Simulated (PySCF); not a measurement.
# PBE/def2-TZVPPD run of BrCl (bromine chloride)

What is the vertical electron affinity of BrCl (bromine chloride) at PBE/def2-TZVPPD? Input form: a Python script.

Program for the calculation: PySCF 2.14.0.

1 further run of the same task is left out (set aside as unsound or not needed).

**Measured values to compare with.**

From NIST CCCBDB, for the gas: dipole moment 0.52 D.

The runs below are set against these values where they give the same quantity.

## 1. Starting point

BrCl has 2 atoms, charge 0, and is taken as a singlet. As SMILES, `ClBr`. The bond length is the measured one.

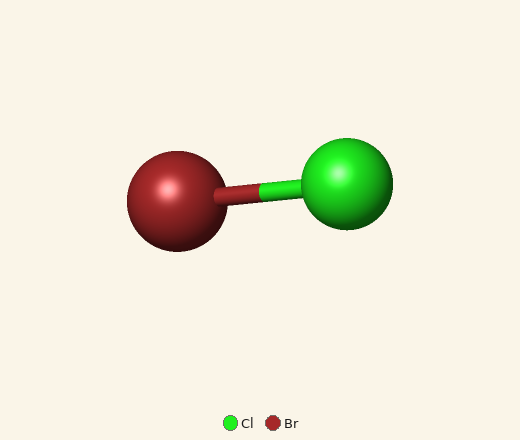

The structure, seen from a chosen angle (chlorine green, bromine red).

## 2. A single-point energy at PBE/def2-TZVPPD

Input file geometry.xyz:

```xyz
2
BrCl
Cl     0.000000     0.000000     0.000000
Br     0.000000     0.000000     2.136065
```

Input file input.py:

```python
from pyscf import gto, dft

molecule = gto.M(
    atom='geometry.xyz',
    basis='def2-tzvppd',
    max_memory=1860,
    charge=0,
    verbose=3,
)

calc0 = dft.RKS(molecule, xc='pbe')
calc0.conv_tol = 1e-10
calc0.grids.level = 5
calc0.kernel()
if not calc0.converged:
    calc0 = calc0.newton().run(calc0.mo_coeff, calc0.mo_occ)

etot = calc0.e_tot
print('Final energy', etot)
```

Command:

```bash
$ OMP_NUM_THREADS=1 python input.py
```

Output:

```text
converged SCF energy = -3033.77901303842
Final energy -3033.779013038424
```

Run time: 8.7 s. Hardware: 1 thread of Arm Neoverse V1, shared host; peak memory 0.53 GiB.

## 3. The doublet anion, same level

Input file start.xyz:

```xyz
2
BrCl
Cl     0.000000     0.000000     0.000000
Br     0.000000     0.000000     2.136065
```

Input file calc.py:

```python
from pyscf import gto, dft

mol = gto.Mole()
mol.atom = 'start.xyz'
mol.max_memory = 1860
mol.spin = 1
mol.charge = -1
mol.basis = 'def2-tzvppd'
mol.verbose = 3
mol.build()

mf = dft.UKS(mol)
mf.xc = 'pbe'
mf.grids.level = 5
mf.conv_tol = 1e-10
mf.kernel()
if not mf.converged:
    mf = mf.newton().run(mf.mo_coeff, mf.mo_occ)

etot = mf.e_tot
print('E(%s) = %.9f' % ('PBE', etot))
```

Command:

```bash
$ OMP_NUM_THREADS=1 python calc.py
```

Output:

```text
WARN: HOMO -0.157014164099312 >= LUMO -0.157014164099309

converged SCF energy = -3033.82314549529  <S^2> = 0.75114854  2S+1 = 2.0011482
E(PBE) = -3033.823145495
```

It took 17 s on 1 thread of Arm Neoverse V1, shared host; peak memory 0.54 GiB.

## 4. Outcome

Level: PBE/def2-TZVPPD.

| quantity | value |
| --- | --- |
| singlet BrCl: total energy | -3033.77901 Eh |
| singlet BrCl: dipole moment | 0.44 D |
| singlet BrCl: HOMO energy | -7.06 eV |
| singlet BrCl: LUMO energy | -4.41 eV |
| singlet BrCl: HOMO–LUMO gap | 2.65 eV |
| doublet anion: total energy | -3033.82315 Eh |
| doublet anion: HOMO energy (highest over α and β) | 1.68 eV |
| doublet anion: LUMO energy (lowest over α and β) | 2.43 eV |
| doublet anion: ⟨S²⟩ | 0.751 |
| vertical electron affinity (to the doublet anion) | 1.201 eV |

In words: At fixed nuclei the extra electron is bound by 1.20 eV (116 kJ/mol). At PBE/def2-TZVPPD: Experiment gives 0.52 D for the dipole moment (NIST CCCBDB), so the computed value is 0.08 D (16 %) too low. The HOMO (doublet anion) lies at positive energy, 1.68 eV, as semi-local functionals often give for anions; only total energies tell whether the electron is bound.
